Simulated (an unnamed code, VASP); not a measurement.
# CuRhO2 in two plane-wave programs

Wanted: the spread between two codes on one cell, functional and k mesh. The cell is taken from a series of runs on this material, whose earlier steps may have relaxed or scaled it; both programs get it as it stands.

Calculated with the unnamed code; plane waves, with VASP 6.6.1 beside it; single point at PBEsol.

## Step 1: The starting structure

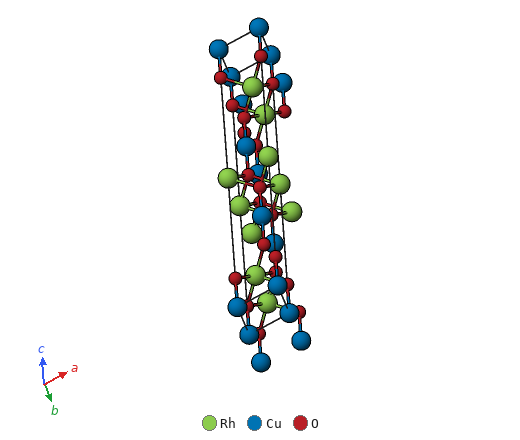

The cell as given, from a free direction (rhodium green, copper blue, oxygen red). 1×2×1 cells are drawn. This picture shows the conventional cell, with its axes. Some periodic images of atoms are drawn too.

As a file:

```cif
data_structure
_symmetry_space_group_name_H-M 'R-3m:H'
_symmetry_Int_Tables_number 166
_cell_length_a 3.0750
_cell_length_b 3.0750
_cell_length_c 17.1650
_cell_angle_alpha 90.000
_cell_angle_beta 90.000
_cell_angle_gamma 120.000
_cell_volume 140.56
loop_
_atom_site_label
_atom_site_type_symbol
_atom_site_symmetry_multiplicity
_atom_site_Wyckoff_symbol
_atom_site_fract_x
_atom_site_fract_y
_atom_site_fract_z
_atom_site_occupancy
Rh1 Rh 3 b 0.66667 0.33333 0.83333 1
Cu1 Cu 3 a 0.00000 0.00000 0.00000 1
O1 O 6 c 0.00000 0.00000 0.88900 1
```

## Step 2: unnamed code: single point, PBEsol

The unnamed code runs on its default PAW (the set named soft_2) files.

A single point gives forces, pressure and levels at one fixed geometry, so differences don't come from the geometry; what else differs is listed under the comparison.

The input, input.yaml:

```yaml
crystal:
  lattice:
    - [1.5375, 0.8876760389, 5.7216666667]
    - [-1.5375, 0.8876760389, 5.7216666667]
    - [0.0, -1.7753520778, 5.7216666667]
  atoms:
    - { symbol: Rh, position: [0.5, 0.5, 0.5] }
    - { symbol: Cu, position: [0.0, 0.0, 0.0] }
    - { symbol: O, position: [0.889, 0.889, 0.889] }
    - { symbol: O, position: [0.111, 0.111, 0.111] }
hamiltonian:
  xc: pbesol
  pseudopotentials: { kind: paw }
kpoints:
  mp_grid: { grid: [15, 15, 15] }
scf:
  occupations: { method: gaussian, width: 0.05 }
  n_extra_bands: 5
output:
  forces: true
  stress: true
  eigenvalues: true
```

Command:

```sh
$ dft run input.yaml --threads 4 --pin off --max-ram 9216MiB --backend cpu --events-out ev --progress --plain --runs-dir out
```

Numbers of over 12 decimals in the logs are rounded to 6 here.

Output:

```text
basis.fft_grid_basis auto: the FFT boxes are laid along the combinations [[1, 0, -1], [0, 1, -1], [0, 0, 1]] of the cell's own vectors, 3.075, 3.075 and 5.991 Å long. The dense box has 24×24×45 points. Along the cell's own vectors, as sized, it would have 45×45×45, 3.52 times as many. Of the 12 symmetry operations that the crystal satisfies within crystal.symmetry.tolerance (time reversal apart; of a slab, those that [...]
scf.n_extra_bands = 5 over 24 filled bands (N_el = 48.0): the run solves 29 bands
Engine: dft, aarch64-unknown-linux-gnu
Pseudopotentials: kind: paw
Pseudopotential: Rh, paw, valence charge 17, recommended cutoff 420 eV (normal), Rh.paw
Pseudopotential: Cu, paw, valence charge 19, recommended cutoff 420 eV (normal), Cu.paw
Pseudopotential: O, paw, valence charge 6, recommended cutoff 420 eV (normal), O.paw
Functional definition: PBEsol
  exchange = pbesol_x
  correlation = pbesol_c
Crystal: 4 atoms, lattice volume = 46.854 Å³
Basis set: ecut = 420 eV, 919 PW (Γ), FFT grids on a1−a3, a2−a3, a3, exchange–correlation on 48×48×90 points (8 copies of the dense FFT grid, shifted against one another)
Bands: 29, of which v1, the nominal top of the filled ones, is band 24 counted from 1 (23 counted from 0)
Symmetry: 12 space group operations
Space group: R-3m (ITA 166), of the structure as read, at distance tolerance 3.6e-5 Å
k-points: 344 of 3375
Non-local potential: Rh, projectors of the file, l = 0: 3, l = 1: 2, l = 2: 2, l = 3: 1
Non-local potential: Cu, projectors of the file, l = 0: 3, l = 1: 2, l = 2: 3, l = 3: 1
Non-local potential: O, projectors of the file, l = 0: 2, l = 1: 2, l = 2: 1
PAW form: soft (Blöchl's): semilocal exchange-correlation on the pseudo side does not see the compensation charge
PAW frozen core: Rh, regenerated for the run's functional, and the local potential with it (the file was generated under x = pbe(κ = 0.804, μ = 0.219515), c = pbe(β = 0.066725))
PAW frozen core: Cu, regenerated for the run's functional, and the local potential with it (the file was generated under x = pbe(κ = 0.804, μ = 0.219515), c = pbe(β = 0.066725))
PAW frozen core: O, regenerated for the run's functional, and the local potential with it (the file was generated under x = pbe(κ = 0.804, μ = 0.219515), c = pbe(β = 0.066725))
PAW one-centre angular grid: Rh, 590 points (default); XC on 64 Gauss nodes
PAW one-centre angular grid: Cu, 590 points (default); XC on 64 Gauss nodes
PAW one-centre angular grid: O, 110 points (default); XC on 64 Gauss nodes
Initial density: superposition of atomic densities (neutral atoms: chi_scale 0, normalization atom), corrected by the library's trained network
Initial wavefunctions: pseudopotential atomic-orbital guess
Functional: x = pbesol(κ = 0.804, μ = 0.123457), c = pbesol(β = 0.046)
SCF iter   1: F=—  HF=-14046.620942 eV  |F-HF|=—  |Δ(HF+E_count)|=         —  Δρ=1.78e-2  dr2=1.05e-1  ethr=1.77e-3  ⟨swp⟩=6.0  Hψ=40155  notcnv=0
preconditioner: auto → none  [insulator: Δε(μ)=0.611 eV  Ē_g=9.963 eV  σ=0.050 eV  W_gap=1.00  n_scr=16 (ndim 8)  ℏωp=30.7 eV  f_vac=0.033  D(μ)=0.00/eV (n_scr^D=0)  ε∞_Penn≈10.5]
SCF iter   2: F=—  HF=-14046.605052 eV  |F-HF|=—  |Δ(HF+E_count)|=   1.59e-2  Δρ=1.10e-2  dr2=4.59e-2  ethr=2.18e-4  ⟨swp⟩=2.0  Hψ=19615  notcnv=0  defer=344
SCF iter   3: F=—  HF=-14046.594012 eV  |F-HF|=—  |Δ(HF+E_count)|=   1.10e-2  Δρ=3.98e-3  dr2=6.57e-3  ethr=9.55e-5  ⟨swp⟩=2.0  Hψ=16204  notcnv=0  defer=344
SCF iter   4: F=—  HF=-14046.593176 eV  |F-HF|=—  |Δ(HF+E_count)|=   8.36e-4  Δρ=1.79e-3  dr2=8.53e-4  ethr=1.37e-5  ⟨swp⟩=2.0  Hψ=12384  notcnv=0  defer=344
SCF iter   5: F=—  HF=-14046.593097 eV  |F-HF|=—  |Δ(HF+E_count)|=   7.91e-5  Δρ=9.88e-4  dr2=2.25e-4  ethr=1.78e-6  ⟨swp⟩=2.3  Hψ=16083  notcnv=0  defer=344
SCF iter   6: F=—  HF=-14046.593077 eV  |F-HF|=—  |Δ(HF+E_count)|=   2.05e-5  Δρ=4.05e-4  dr2=1.80e-5  ethr=4.69e-7  ⟨swp⟩=2.0  Hψ=13086  notcnv=0  defer=344
SCF iter   7: F=—  HF=-14046.593093 eV  |F-HF|=—  |Δ(HF+E_count)|=   1.60e-5  Δρ=8.11e-5  dr2=1.17e-6  ethr=3.75e-8  ⟨swp⟩=2.4  Hψ=15432  notcnv=0  defer=344
SCF iter   8: F=-14046.593093 eV  HF=-14046.593093 eV  |F-HF|=1.13e-8  |Δ(HF+E_count)|=   3.03e-7  Δρ=1.33e-5  dr2=3.50e-8  ethr=2.08e-10  ⟨swp⟩=7.0  Hψ=43331  notcnv=0
SCF 1 converged in 8 iterations: F = -14046.593093 eV  dr2 = 3.50e-8
  greatest PAW one-centre occupation: 1.000 electrons in one spin orbital (limit 2), on the Cu atom at site 1 (counted from 0), in its partial waves of l = 0
SCF converged after 8 iterations
Free energy (F): -14046.593093 eV
Harris-Foulkes:  -14046.593093 eV  (|F-HF|=1.13e-8)
Internal energy: -14046.593093 eV  (E = F + TS)
E sigma→0 (E₀):  -14046.593093 eV
Fermi energy:    12.737769 eV
--- Per-component energies (eV) ---
  E_band       = -650.604672
  E_kinetic    = 1219.912747
  E_local      = -7495.003541  (includes V_loc(G=0)·N_el)
  E_nonlocal   = 851.959269
  E_hartree    = 3073.723457
  E_xc         = -451.181678
  E_vxc        = -574.902199  (∫ρ·V_xc dr)
  E_paw        = -5459.204161  (= ΣΔE_a)
  E_vpaw       = -800.035804  (= ΣTr[D̂ρ^β])
  E_aug_tail   = 0.006286  (compensation charges beyond the density's cutoff)
  E_ewald      = -5787.358450
  E_core_change = 0.552978  (= ΣΔE_core)
  E_smearing   = -0.000000  (= −TS)
  E_closure    = 0.000000  (closes the sum)
  Σ components = -14046.593093   (vs F -14046.593093, Δ=0.00e0)
--- Forces (eV/Å), atoms counted from 1 ---
  atom   1  Rh    -0.00000000    -0.00000000     0.00000000
  atom   2  Cu    -0.00000000     0.00000000    -0.00000000
  atom   3  O      0.00000000    -0.00000000     1.31096747
  atom   4  O     -0.00000000     0.00000000    -1.31096747
  max |Σ_I F_I| component: 2.10e-30 eV/Å
--- Stress (GPa, compression-positive) ---
        1.785392       0.000000      -0.000000
       -0.000000       1.785392       0.000000
       -0.000000      -0.000000      -8.155113
  P = ⅓ Tr σ = -1.5281 GPa (-15.281 kbar)
--- Band table (eV; the first three rows and the last of 344) ---
  k-point 0: bands = [... 20 lower, 10.5195, 10.8002, 10.8002, 11.7733, 14.1403, 15.5948, 15.5948, 18.7870, ... 1 higher]
  k-point 1: bands = [... 20 lower, 10.5286, 10.8759, 10.9343, 11.7846, 14.1976, 15.4284, 15.5512, 18.9880, ... 1 higher]
  k-point 2: bands = [... 20 lower, 10.5556, 11.0520, 11.2562, 11.8200, 14.3180, 15.0710, 15.4367, 19.4681, ... 1 higher]
  k-point 343: bands = [... 20 lower, 10.6519, 11.1798, 11.2276, 12.4068, 14.7655, 15.3478, 15.5058, 17.4140, ... 1 higher]
```

Wall time 7 s (4 threads of Arm Neoverse V2, shared host); peak memory 0.62 GiB.

In the SCF lines HF is the Harris–Foulkes energy and dr2 the Hartree energy of the density residual, in eV; the loop may stop once dr2 is under the threshold and the program's other checks hold. Hψ counts applications of the Hamiltonian.

The run ends at a pressure of -1.53 GPa, with forces up to 1.3 eV/Å.

## Step 3: VASP: single point, PBEsol

The same cell, functional, mesh and smearing now go to VASP, with its own data sets and cutoff.

Lines of VASP's logs that name or quote its potential files are left out.

The input, INCAR:

```
SYSTEM = CuRhO2
PREC = Accurate
ENCUT = 520
EDIFF = 1E-06
NELM = 100
ISMEAR = 0
SIGMA = 0.05
LREAL = .FALSE.
ALGO = Normal
GGA = PS
NBANDS = 25
LASPH = .TRUE.
LORBIT = 11
LWAVE = .FALSE.
LCHARG = .FALSE.
KPAR = 2
ISIF = 2
```

The input, POSCAR:

```
CuRhO2
1.0
    1.5375000000      0.8876760389      5.7216666667
   -1.5375000000      0.8876760389      5.7216666667
    0.0000000000     -1.7753520778      5.7216666667
Rh Cu O
1 1 2
Direct
    0.5000000000      0.5000000000      0.5000000000
    0.0000000000      0.0000000000      0.0000000000
    0.8890000000      0.8890000000      0.8890000000
    0.1110000000      0.1110000000      0.1110000000
```

The input, KPOINTS:

```
Automatic mesh
0
Gamma
15 15 15
0 0 0
```

The projector-augmented-wave data sets are Rh_pv, Cu and O (PBE family, release 64).

Command:

```sh
$ mpirun -np 2 vasp_std
```

Output:

```text
[banner, memory and clock lines left out]
running    2 mpi-ranks, on    1 nodes
 distrk:  each k-point on    1 cores,    2 groups
 distr:  one band on    1 cores,    1 groups

 POSCAR found type information on POSCAR RhCuO
 POSCAR found :  3 types and       4 ions
|                                                                             |
|               ----> ADVICE to this user running VASP <----                  |
|                                                                             |
|     You enforced a specific xc type in the INCAR file but a different       |
|     [... a line on the potential file left out ...]
|     I HOPE YOU KNOW WHAT YOU ARE DOING!                                     |
|                                                                             |

 LDA part: xc-table for (Slater+PW92), standard interpolation
 POSCAR, INCAR and KPOINTS ok, starting setup
 FFT: planning ... GRIDC
 FFT: planning ... GRID_SOFT
 FFT: planning ... GRID
 WAVECAR not read
 entering main loop
       N       E                     dE             d eps       ncg     rms          rms(c)
DAV:   1     0.390341650282E+03    0.39034E+03   -0.21638E+04 18321   0.204E+03
DAV:   2     0.320679909215E+01   -0.38713E+03   -0.37286E+03 18670   0.484E+02
DAV:   3    -0.284842129857E+02   -0.31691E+02   -0.30750E+02 20676   0.143E+02
DAV:   4    -0.294735072190E+02   -0.98929E+00   -0.98434E+00 20704   0.258E+01
DAV:   5    -0.295029967582E+02   -0.29490E-01   -0.29474E-01 22348   0.445E+00    0.282E+01
DAV:   6    -0.278803268754E+02    0.16227E+01   -0.40353E+01 23356   0.121E+02    0.137E+01
DAV:   7    -0.253723430292E+02    0.25080E+01   -0.10800E+01 21208   0.120E+02    0.972E+00
DAV:   8    -0.254796270529E+02   -0.10728E+00   -0.18712E+00 23752   0.193E+01    0.461E+00
DAV:   9    -0.254247652409E+02    0.54862E-01   -0.30371E-01 23635   0.991E+00    0.132E+00
DAV:  10    -0.254025687008E+02    0.22197E-01   -0.89015E-02 23366   0.779E+00    0.223E-01
DAV:  11    -0.254026414880E+02   -0.72787E-04   -0.10251E-02 25699   0.132E+00    0.159E-01
DAV:  12    -0.254023570517E+02    0.28444E-03   -0.81044E-04 24551   0.791E-01    0.447E-02
DAV:  13    -0.254023535548E+02    0.34969E-05   -0.14423E-04 27647   0.279E-01    0.211E-02
DAV:  14    -0.254023503644E+02    0.31904E-05   -0.23488E-05 20674   0.117E-01    0.459E-03
DAV:  15    -0.254023501460E+02    0.21837E-06   -0.16141E-06 12069   0.114E-02
   1 F= -.25402350E+02 E0= -.25402350E+02  d E =-.114145E-14
```

Hardware: 2 MPI ranks of Intel Xeon 6975P-C (Granite Rapids), shared host.

Parts of OUTCAR (step 3):

```text
ion  position               nearest neighbor table
   1  0.500  0.500  0.500-   4 2.02   4 2.02   3 2.02   3 2.02   4 2.02   3 2.02
   2  0.000  0.000  0.000-   3 1.91   4 1.91
   3  0.889  0.889  0.889-   2 1.91   1 2.02   1 2.02   1 2.02
   4  0.111  0.111  0.111-   2 1.91   1 2.02   1 2.02   1 2.02

  LATTYP: Found a trigonal (rhomboedric) cell.
 ALAT       =     5.9907716068
 COS(alpha) =     0.8682669585

 Subroutine GETGRP returns: Found 12 space group operations
 (whereof 12 operations were pure point group operations)

The static configuration has the point symmetry D_3d.

 Found    344 irreducible k-points:

   k-points           NKPTS =    344   k-points in BZ     NKDIM =    344   number of bands    NBANDS=     25

   dimension x,y,z NGX =    48 NGY =   48 NGZ =   48
   dimension x,y,z NGXF=    96 NGYF=   96 NGZF=   96

   ENCUT  =  520.0 eV  38.22 Ry    6.18 a.u.  11.14 11.14 11.14*2*pi/ulx,y,z

   NELECT =      38.0000    total number of electrons

 k-points in reciprocal lattice and weights: Automatic mesh
   0.00000000  0.00000000  0.00000000       0.000
   0.06666667 -0.00000000  0.00000000       0.002
   0.13333333 -0.00000000  0.00000000       0.002
   0.20000000  0.00000000  0.00000000       0.002
   0.26666667 -0.00000000  0.00000000       0.002
   0.33333333 -0.00000000  0.00000000       0.002
   0.40000000 -0.00000000  0.00000000       0.002
   0.46666667 -0.00000000  0.00000000       0.002
   0.06666667  0.06666667  0.00000000       0.002
[...]
0.46666667  0.46666667  0.46666667       0.001
  -0.46666667  0.46666667  0.46666667       0.002

 average (electrostatic) potential at core
       1 -76.3626       2 -64.3471       3 -70.4028       4 -70.4028

 E-fermi :   6.2757

 k-point     1 :       0.0000    0.0000    0.0000
  band No.  band energies     occupation
    ...
     15       4.1130      2.00000
     16       4.1130      2.00000
     17       4.4042      2.00000
     18       4.4042      2.00000
     19       5.3923      2.00000
     20       7.7480      0.00000
     21       9.2025      0.00000
     22       9.2025      0.00000
     23      12.4100      0.00000
     24      14.2111      0.00000
    ...

 k-point     2 :       0.0667   -0.0000    0.0000
  band No.  band energies     occupation
    ...
     15       4.1118      2.00000
     16       4.1216      2.00000
     17       4.4838      2.00000
     18       4.5419      2.00000
     19       5.4038      2.00000
     20       7.8058      0.00000
     21       9.0361      0.00000
     22       9.1589      0.00000
     23      12.6107      0.00000
     24      14.3146      0.00000
    ...

 k-point     3 :       0.1333   -0.0000    0.0000
  band No.  band energies     occupation
    ...
     15       4.0918      2.00000
     16       4.1452      2.00000
     17       4.6635      2.00000
     18       4.8672      2.00000
     19       5.4397      2.00000
     20       7.9273      0.00000
     21       8.6776      0.00000
     22       9.0438      0.00000
     23      13.0912      0.00000
     24      14.6185      0.00000
    ...

  Total        0.5544008      0.5544008     -2.1735506      0.0000000      0.0000000      0.0000000
  in kB       18.9579326     18.9579326    -74.3253420      0.0000000      0.0000000      0.0000000
  external PRESSURE =     -12.1364923 kB  Pullay stress =       0.0000000 kB

  energy-cutoff  :      520.00
  volume of cell :       46.85
      direct lattice vectors                 reciprocal lattice vectors
     1.537500000  0.887676039  5.721666667     0.325203252  0.187756185  0.058258083
    -1.537500000  0.887676039  5.721666667    -0.325203252  0.187756185  0.058258083
     0.000000000 -1.775352078  5.721666667     0.000000000 -0.375512370  0.058258083

 POSITION                                       TOTAL-FORCE (eV/Angst)
 -----------------------------------------------------------------------------------
      0.00000      0.00000      8.58250         0.000000      0.000000      0.000000
      0.00000      0.00000      0.00000        -0.000000     -0.000000      0.000000
      0.00000      0.00000     15.25969        -0.000000      0.000000      1.260782
      0.00000      0.00000      1.90532        -0.000000     -0.000000     -1.260782
 -----------------------------------------------------------------------------------
    total drift:                               -0.000000      0.000000     -0.000000

  FREE ENERGIE OF THE ION-ELECTRON SYSTEM (eV)
  ---------------------------------------------------
  free  energy   TOTEN  =       -25.4023501460 eV

  energy  without entropy=      -25.4023501460  energy(sigma->0) =      -25.40235015

 total charge
# of ion       s       p       d       tot
------------------------------------------
    1        0.350   6.337   7.085  13.772
    2        0.412   0.266   9.199   9.877
    3        1.547   3.424   0.000   4.971
    4        1.547   3.424   0.000   4.971
--------------------------------------------------
tot          3.857  13.450  16.284  33.591

[... 3 further parts left out ...]
```

The run ends at a pressure of -1.21 GPa, with forces up to 1.3 eV/Å.

## Step 4: Side by side

Known differences besides the PAW data sets themselves: the data sets hold 48 valence electrons in the unnamed code (default PAW (the set named soft_2) files) and 38 in VASP; the cutoff is 420 eV in the unnamed code and 520 eV in VASP; the unnamed code makes its cores anew for this functional, VASP keeps those of its PBE data sets. Total energies have different zeros and are not compared.

The two programs side by side:

```csv
quantity,unnamed code,VASP,difference
pressure (GPa),-1.53,-1.21,-0.31
gap on the k mesh (eV),0.654,0.648,+0.006
```

Forces (eV/Å; atoms numbered as in POSCAR):

```csv
atom,"unnamed code x, y, z","VASP x, y, z"
Rh1,"0.000, 0.000, 0.000","0.000, 0.000, 0.000"
Cu2,"0.000, 0.000, 0.000","0.000, 0.000, 0.000"
O3,"0.000, 0.000, 1.311","0.000, 0.000, 1.261"
O4,"0.000, 0.000, -1.311","0.000, 0.000, -1.261"
```

The forces differ by 20 meV/Å r.m.s., which is 4.0 % of the r.m.s. force of 0.51 eV/Å (both taken over all components). The unnamed code's pressure holds a Pulay correction of 0.64 GPa; VASP's holds none.

## Step 5: Further runs

The difference is large enough to ask for its cause, so further runs change the set-up of one program at a time, as the table lists.

```csv
run,r.m.s. force difference (% of the r.m.s. force)
as above,4.0
"VASP with the data sets Rh_sv_GW, Cu_sv_GW and O_GW and a cutoff of 750 eV",0.41
"VASP with the data sets Rh_pv, Cu and O_h and a cutoff of 1230 eV",4.7
```

## Step 6: What came out

```json
{
  "r.m.s. force difference (single point, PBEsol)": "4.0 % of the r.m.s. force"
}
```

In words: The r.m.s. force difference is 4.0 % of the r.m.s. force (single point, PBEsol), beyond the 3 % picked in this series as the mark of a large difference. For single point, PBEsol: with VASP with the data sets Rh_sv_GW, Cu_sv_GW and O_GW and a cutoff of 750 eV the r.m.s. force difference shrinks in size, from 4.0 to 0.41 % of the r.m.s. force. How closely two codes agree says nothing of how well the functional describes the real material.

[Lines on the potential files, build, host, timing and source positions are cut from VASP's logs without a mark.]

[Logs are printed without paths, hosts, clocks, repeated set-up lines and the standing remarks that a program may print on its own settings, such as how far it seeks lower states.]

[Hosts, paths, dates, database ids (printed as entryN), source tags and the programs' standing remarks are cut or masked in the printed files.]
